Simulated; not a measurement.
# Ga_Al (site 1) in Al3GaN4 (Pm), charge +1, part 2 of 2

Aim: the structure, spin and electronic states of Ga_Al (site 1) in Al3GaN4 (Pm) with charge +1. The model is a cell of 96 host atoms with 1 Al taken out and 1 Ga put in.

Plane-wave PAW DFT, PBEsol; relaxation and single points of a defect supercell at fixed charge in a uniform background.

So far: The structure; Geometry, PBEsol.

**3. Single point on the relaxed structure**

Level of this step: plane-wave PAW DFT, PBEsol; single point of a charged defect supercell on the structure relaxed with PBEsol.

Defect states can disperse in a cell of this size, so the energy is taken again at a 2×2×2 shifted mesh, on the relaxed structure. This run also reports how far each state near the gap is spread, and the spin density at the nuclei.

The sampling is now a 2×2×2 shifted mesh.

File qp1_M1.point/input.yaml:

```yaml
crystal:
  checkpoint: "../qp1_M1.relax.run"
  host: checkpoint
total_charge: 1
basis:
  ecutwfc: 420
  xc_grid: 2
hamiltonian:
  xc: pbesol
kpoints:
  mp_grid: { grid: [2, 2, 2], shift: [0.5, 0.5, 0.5] }
magnetization:
  spin_polarized: true
  initial_magnetization: 1
  spin_locking: { lock_magnetization: hard }
scf:
  occupations: { method: fermi_dirac, width: 0.01 }
  max_iter: 80
output:
  forces: true
  eigenvalues: true
  charged_corrections:
    epsilon: [4.99, 4.79, 4.8]
    static_epsilon: [9.98, 8.63, 8.67]
    defect_position: [0.50046, 0.5, 0.417403]
  eigenstates: { localisation: true }
  populations: true
  efg: {}
checkpoint:
  read: "../qp1_M1.relax.run"
  write: "../qp1_M1.point.run"
  compress: false
  write_wavefunctions: false
  write_every: 100000
```

Run with:

```
$ dft run input.yaml --threads 4 --pin off --max-ram 7536MiB --backend cpu --events-out ev --progress --plain --runs-dir out
```

Numbers of over 12 decimals in the logs are rounded to 6 here.

The program printed:

```text
[...]
crystal.checkpoint: the structure is that of <dir>, a `relax` run, at its step 7: its result, under pbesol at a charge of 1 e; 96 atoms read, 0 with a starting moment; crystal.structure_sha256 for this input is
[...]
Crystal: 96 atoms, lattice volume = 1026.364 Å³
Basis set: ecut = 420 eV, 20007 PW (Γ), exchange–correlation on 144×128×150 points (8 copies of the dense FFT grid, shifted against one another)
Bands: 353, of which v1, the nominal top of the filled ones, is band 257 counted from 1 (256 counted from 0)
Symmetry: 1 space group operations
[...]
k-points: 4 of 8 (time reversal used)
[...]
Stability of the state it starts from, as read at its close in the collinear treatment: not read negative (Ritz values of 1 − χ₀K, real part plus size of imaginary part, from 0.88 to 1.2, by its mixing steps under no symmetry); [...]
Starting moments: Σ|m| = 1 μB on 96 of 96 sites; this step starts from the density that it was given
[...]
iter 1 solved again at ethr=1.77e-6 eV; its pass at ethr=3.10e-3 eV (dr2=9.08e-3 eV) is discarded
SCF iter   1: F=—  HF=-85312.762232 eV  |F-HF|=—  |Δ(HF+E_count)|=         —  Δρ=1.56e-3 (↑5.52e-5 ↓1.56e-3)  dr2=8.84e-3  dr2_m=5.89e-3  M=1.000 μB ∫|m|=1.092 μB  β_m=0.30  ethr=1.77e-6  ⟨swp⟩=6.0  Hψ=18764  notcnv=0
[...]
spin=Collinear: Kerker preconditioning applied to the charge; magnetization (m = ρ↑ − ρ↓) channel mixes plain (no charge-response kernel on spin).
SCF iter   2: F=—  HF=-85312.762778 eV  |F-HF|=—  |Δ(HF+E_count)|=   5.47e-4  Δρ=1.15e-3 (↑5.94e-5 ↓1.15e-3)  dr2=4.94e-3  dr2_m=3.33e-3  M=1.000 μB ∫|m|=1.091 μB  β_m=0.65  ethr=1.72e-6  ⟨swp⟩=1.0  Hψ=2824  notcnv=0
[...]
SCF iter  10: F=-85312.763664 eV  HF=-85312.763664 eV  |F-HF|=6.61e-9  |Δ(HF+E_count)|=   5.76e-9  Δρ=2.01e-7 (↑1.94e-7 ↓2.01e-7)  dr2=7.99e-9  dr2_m=3.91e-11  M=1.000 μB ∫|m|=1.090 μB  ethr=7.70e-12  ⟨swp⟩=3.0  Hψ=6574  notcnv=0
SCF 1 converged in 10 iterations: F = -85312.763664 eV  dr2 = 7.99e-9
[...]
SCF converged after 10 iterations
[...]
Magnetization: 1.0000 μB (257.0000 up, 256.0000 down)
Absolute magnetization: 1.0936 μB (∫|ρ↑−ρ↓|, with the PAW one-centre terms)
[...]
Per-site moments (μB) at R_I (Å): [(0.000314706, 0.776329), (0.000220355, 0.781180), (8.39240937878745e-5, 0.782477), [... 93 left out ...]
Free energy (F): -85312.763664 eV
[...]
Internal energy: -85312.756321 eV  (E = F + TS)
E sigma→0 (E₀):  -85312.759993 eV
Entropy (-TS):   -0.007344 eV (-0.076 meV/atom)
Fermi energy:    7.597388 (↑ 9.772745, ↓ 7.592408) eV
[...]
--- Forces (eV/Å), atoms counted from 1 ---
  atom   1  Al     0.00276069    -0.04971964     0.01966621
  atom   2  Al    -0.00902264    -0.00985313     0.01912547
  [... 20 atoms left out ...]
  atom  23  N     -0.00283072     0.07179951    -0.03679403
  [... 1 atom left out ...]
  atom  25  Al     0.01127226    -0.05333136     0.02454951
  [... 40 atoms left out ...]
  atom  66  Ga     0.00220116     0.00039755     0.01477912
  [... 1 atom left out ...]
  atom  68  Ga     0.01203371    -0.06749715     0.03553952
  atom  69  N     -0.00591340     0.00830553    -0.00765580
  [... 3 atoms left out ...]
  atom  73  Al     0.00102863    -0.06310742     0.02135306
  [... 1 atom left out ...]
  atom  75  Al     0.00025804     0.00468803     0.00957502
  [... 2 atoms left out ...]
  atom  78  N      0.01156437     0.00389070    -0.01478643
  [... 5 atoms left out ...]
  atom  84  Ga     0.00756576    -0.05814643     0.03009693
  atom  85  N     -0.01079468     0.01318876    -0.01776388
  [... 11 atoms left out ...]
  max |Σ_I F_I| component: 1.06e-4 eV/Å
--- PAW observables at the nuclei: V_zz in 10²¹ V/m², potentials from the cell's mean, atoms counted from 1 ---
  [... 44 lines on atoms farther from the defect left out ...]
  atom  23  N  V_zz =    -1.821930   η = 0.1024   by run symmetry: allowed
            electrostatic potential = -516.291115 V   contact ρ = 1403.593184 e/Å³   contact ρ_s (e/Å³): all electrons +0.012969, valence +0.056491
  [... 2 lines on atoms farther from the defect left out ...]
  atom  25  Al V_zz =    +0.266722   η = 0.7994   by run symmetry: allowed
[...]
atom  66  Ga V_zz =    +0.618227   η = 0.2629   by run symmetry: allowed
[...]
atom  68  Ga V_zz =    -0.853495   η = 0.7971   by run symmetry: allowed
[...]
atom  69  N  V_zz =    -1.863333   η = 0.8502   by run symmetry: allowed
[...]
atom  73  Al V_zz =    +0.366518   η = 0.5514   by run symmetry: allowed
[...]
atom  75  Al V_zz =    +0.378242   η = 0.1948   by run symmetry: allowed
[...]
atom  78  N  V_zz =    +1.956873   η = 0.0479   by run symmetry: allowed
[...]
atom  84  Ga V_zz =    -0.875768   η = 0.5221   by run symmetry: allowed
[...]
atom  85  N  V_zz =    -1.893944   η = 0.8450   by run symmetry: allowed
[...]
F Makov-Payne    = n/a  (the rows are of the electrons' constant alone; dft place-levels tells what screens the charge)
[...]
--- Band table (eV; the first three rows and the last of 8) ---
[...]
[... further k-points left out ...]
--- Löwdin populations: 96 sites ---
  site symbol       q [e]    m [muB]
     0     Al      1.9080    -0.0022
     1     Al      1.9050    -0.0021
  [... 20 atoms left out ...]
    22      N      5.7786     0.0431
  [... 1 atom left out ...]
    24     Al      1.9038    -0.0025
  [... 40 atoms left out ...]
    65     Ga     12.2605    -0.0019
  [... 1 atom left out ...]
    67     Ga     12.2654    -0.0018
    68      N      5.8500     0.0272
  [... 3 atoms left out ...]
    72     Al      1.9027    -0.0026
  [... 1 atom left out ...]
    74     Al      1.9098    -0.0019
  [... 2 atoms left out ...]
    77      N      5.9236     0.0180
  [... 5 atoms left out ...]
    83     Ga     12.2656    -0.0018
    84      N      5.8498     0.0273
  [... 11 atoms left out ...]
  spilling = 0.005244 (of n_electrons = 513.000000)
```

The job ended after 5.7 min (4 threads of Arm Neoverse V1, shared host; peak memory 4.7 GiB; 23 min of CPU time).

Under PBEsol at a 2×2×2 shifted mesh the largest force component on this structure is 0.07 eV/Å.

States next to the filling edge at the first k-point, on the run's own zero (eigenstates.tsv). The participation number counts the atoms that a state is spread over, of 96; bands count from 0.

| spin | band | energy (eV) | occupation | participation | largest share on | share |
| --- | --- | --- | --- | --- | --- | --- |
| down | 250 | 7.258 | 1.00 | 62.5 | N23 | 0.02 |
| down | 251 | 7.343 | 1.00 | 55.4 | N79 | 0.03 |
| down | 252 | 7.359 | 1.00 | 48.9 | N23 | 0.04 |
| down | 253 | 7.396 | 1.00 | 46.8 | N23 | 0.04 |
| down | 254 | 7.420 | 1.00 | 59.0 | N23 | 0.03 |
| down | 255 | 7.584 | 0.70 | 60.6 | N23 | 0.03 |
| down | 256 | 7.612 | 0.12 | 54.5 | N23 | 0.04 |
| down | 257 | 11.979 | 0.00 | 85.4 | N23 | 0.02 |
| down | 258 | 12.473 | 0.00 | 87.6 | Al18 | 0.02 |
| down | 259 | 12.743 | 0.00 | 86.9 | Ga66 | 0.02 |
| down | 260 | 12.899 | 0.00 | 91.6 | Ga66 | 0.02 |
| up | 251 | 7.314 | 1.00 | 51.3 | N79 | 0.04 |
| up | 252 | 7.327 | 1.00 | 60.1 | N23 | 0.03 |
| up | 253 | 7.357 | 1.00 | 47.8 | N23 | 0.04 |
| up | 254 | 7.397 | 1.00 | 59.6 | N23 | 0.03 |
| up | 255 | 7.556 | 1.00 | 60.4 | N23 | 0.03 |
| up | 256 | 7.576 | 1.00 | 56.3 | N23 | 0.03 |
| up | 257 | 11.963 | 0.00 | 85.3 | N23 | 0.02 |
| up | 258 | 12.469 | 0.00 | 87.6 | Al18 | 0.02 |
| up | 259 | 12.735 | 0.00 | 86.6 | Ga66 | 0.02 |
| up | 260 | 12.893 | 0.00 | 91.2 | Ga66 | 0.02 |
| up | 261 | 12.983 | 0.00 | 83.0 | N47 | 0.02 |

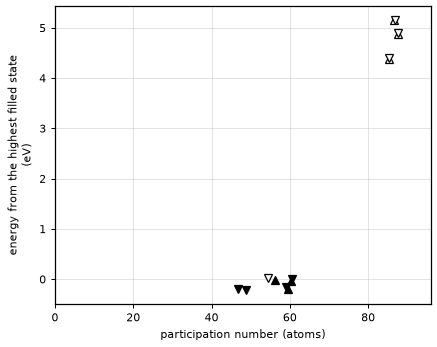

States next to the filling edge at the first k-point: energy against spread. Filled marks are occupied, open marks empty; triangles up and down are the spins.

Löwdin populations of the atoms near the centre, and their excess over far atoms of the same element, which can also hold differences between inequivalent host sites (the log counts sites from 0):

```
atom  distance from the centre (Å)  electrons  excess
Ga66                          0.01     12.261  -0.010
 N85                          1.94      5.850  -0.070
 N69                          1.94      5.850  -0.070
 N78                          1.95      5.924   0.003
 N23                          1.95      5.779  -0.142
Al73                          3.10      1.903  -0.006
Ga68                          3.10     12.265  -0.005
Ga84                          3.11     12.266  -0.005
```

The atoms' spheres hold 0.81 of the 1 μB, none over 0.04 μB.

Isotropic hyperfine couplings from the contact spin densities (Fermi contact term with core polarisation, no dipolar part), the largest:

```
atom  isotope  distance from the centre (Å)  contact spin density (e/Å³)  A (MHz)
Ga68     69Ga                          3.10                       -0.143    -22.8
Ga84     69Ga                          3.11                       -0.143    -22.7
Ga36     69Ga                          3.13                       -0.135    -21.6
Ga20     69Ga                          3.13                       -0.134    -21.4
Ga52     69Ga                          5.40                       -0.133    -21.1
 Ga4     69Ga                          5.41                       -0.125    -19.9
Ga66     69Ga                          0.01                       -0.122    -19.5
Ga60     69Ga                          6.97                       -0.122    -19.4
Ga76     69Ga                          5.38                       -0.122    -19.4
Ga92     69Ga                          5.39                       -0.121    -19.3
```

From the caveats of place-levels on the PBEsol run of this state at a 2×2×2 shifted mesh, each cut to its opening words:

- charge +1 (1 μB): it parts from the run at its places by a charge that spreads by about 4.1 Å along one vector (1.6 Å or more is wide), by its potential at epsilon [4.99, 4.79, [...]
- charge +1 (1 μB): a band-filling correction moves a carrier to the host's band edge, which changes its energy by -0.257 eV

**4. Outcome**

```json
{
 "charge": "+1",
 "total moment": "1.00 μB, locked in the input",
 "energy gained in the first finished relaxation of this state as set up": "2.55 eV, from the randomly displaced start",
 "largest displacement from the ideal sites": "0.05 Å",
 "neighbours of Ga66": "N 1.94, N 1.94, N 1.94, N 1.95, Al 3.11, Ga 3.11, Al 3.11, Ga 3.12, Al 3.12, Ga 3.12, Al 3.12, Ga 3.13, Al 3.14, Al 3.14 Å",
 "move of Ga66 off its site": "0.01 Å",
 "states at the filling edge": "filled in part"
}
```

**Reading.** At charge +1 the cell relaxes by 2.55 eV from its start (a figure that depends in part on that start) in its first finished relaxation; after the last one (PBEsol) atoms stand up to 0.05 Å from the ideal sites. place-levels (PBEsol) holds charge +1 at 1 μB, and puts (+1/0) at 0.00 eV (with band filling) above the valence top, with a gap of 3.48 eV. The energy fell by 2.552 eV from the randomly displaced start; against the sites as typed, N23 ends farthest off, by 0.05 Å, once the mean shift is taken out. Against a neutral run at the same places, place-levels reads the difference in charge as wide (4.08 Å where it is widest against the cell, wide from 1.63 Å); the carrier so read can be that of either run. Under PBEsol at a 2×2×2 shifted mesh, some levels at the filling edge are filled in part, under a smearing of 0.01 eV. Under PBEsol at a 2×2×2 shifted mesh, the place-levels run that reads this state adds a band-filling term of -0.26 eV, which it does where it finds carriers beyond a band edge of the host. Under PBEsol the spin or a carrier reads as spread out; as far as it is, those hyperfine couplings shrink as the cell grows and aren't those of a centre alone. What this leaves open: PBEsol makes the gap too small and tends to spread out bound carriers.

[Logs are printed without paths, hosts, clocks, repeated set-up lines and the standing remarks that a program may print on its own settings, such as how far it seeks lower states.]

[Hosts, paths, dates, database ids (printed as entryN), source tags and the programs' standing remarks are cut or masked in the printed files.]

[A defect's name tells the site on which it was built; relaxed atoms can leave that site.]

[For some hosts the program warned that the k-mesh of the response run may be too coarse for force constants and the static dielectric constant; such warnings are not shown here.]
